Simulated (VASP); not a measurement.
# ZrTiSi2: electronic free energy of the static lattice less the lowest against volume, fitted and tested on a withheld row

System: ZrTiSi2, 1 Zr, 1 Ti and 2 Si in the cell, space group R-3m. It takes the structure of a Materials Project entry for ZrTiC2 (space group 166 there), with some of its atoms replaced by other elements, volume scaled by an estimate. From the study “ZrTiSi2: structure and properties in VASP”.

Method: LDA; plane waves and PAW (Zr_sv, Ti_sv, Si); invented cell (VASP 6.6.1). Settings shared by all rows: PAW datasets (Zr_sv, Ti_sv, Si), PAW release LDA 64, 6×6×6 k-mesh, ENCUT 400 eV, ISMEAR -1, SIGMA 0.05 eV. The other levels ran on the cell relaxed with LDA, and without spin-orbit coupling unless named. Spin-orbit coupling is left out; it would split some degenerate bands. The k-sampling is coarse for a metal, so the Fermi level, pressures and the shape of the cell carry errors. All values are for a static lattice at zero temperature.

Each row is one run; the cell is scaled evenly and the fractional positions agree within 0.0002.

Results; the value marked ? is withheld:

```csv
volume (Å³/atom),electronic free energy of the static lattice less the lowest (meV/atom)
16.013,29.54
16.354,13.19
16.694,3.55
17.035,0.00
17.376,2.00
17.716,?
18.057,20.62
```

**Question.** What electronic free energy of the static lattice less the lowest should the row at volume = 17.716 Å³/atom hold? Fit a suitable law to the other rows.

**Law.** Energy against volume follows the Birch–Murnaghan form, which is a polynomial in the Eulerian strain: third order, a cubic in t = (V/17.035)^(−2/3) − 1. In symbols, E = c0 + c1 t + c2 t² + c3 t³, with electronic free energy of the static lattice less the lowest in meV/atom.

**Fit.** Least squares on 6 rows gives c0 = 0.0021645, c1 = 51.9297, c2 = 15501.5 and c3 = -1770.38.

```csv
volume (Å³/atom),t,computed,fit,computed − fit
16.013,0.042109,29.54,29.543,-0.003
16.354,0.027572,13.19,13.181,0.009
16.694,0.013572,3.55,3.558,-0.008
17.035,0,0.00,0.002,-0.002
17.376,-0.013126,2.00,1.995,0.005
18.057,-0.038098,20.62,20.621,-0.001
```

The slope vanishes at t = -0.001675, so the minimum lies at V = 17.035 × (1 + t)^(−3/2) = 17.08 Å³/atom. There B = V d²E/dV² = (4/9)(1 + t)² (d²E/dt²) / V = 129 GPa.

Shape and fractional positions are held, so this modulus can lie above that of a cell free to relax.

**Prediction.** At volume = 17.716 Å³/atom, t = -0.025794, so the law predicts 9.006 meV/atom. The computed value is 9.03 meV/atom, 0.024 above the prediction. The row lies between fitted rows, so this is an interpolation. The miss is 4.4 times the rms residual of the fit, 0.005.

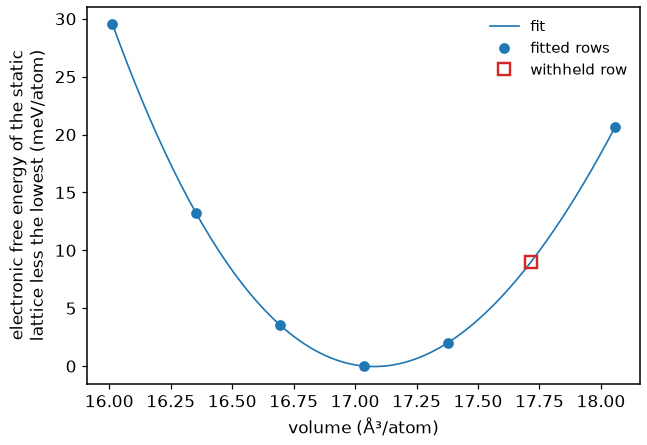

The rows, the fitted law and the withheld row.

Wall times in the study that this comes from, which may hold more runs than are used here (VASP, SCF, LDA, ZrTiSi2, 4 atoms, k-mesh 6×6×6, cutoff 400 eV): 6 runs, 29 to 30 s each, on 2 MPI ranks of Intel Xeon Platinum 8259CL at 2.50GHz (Skylake/Cascade Lake), shared host.

[Lines on the potential files, build, host, timing and source positions are cut from VASP's logs without a mark.]

[Logs are printed without paths, hosts, clocks, repeated set-up lines and the standing remarks that a program may print on its own settings, such as how far it seeks lower states.]

[Hosts, paths, dates, database ids (printed as entryN), source tags and the programs' standing remarks are cut or masked in the printed files.]

[A measured line is paired with the nearest computed mode of its activity, which favours agreement.]

[In band tables of VASP the shares of atoms and orbitals are scaled to a sum of 1 inside the atoms' spheres.]
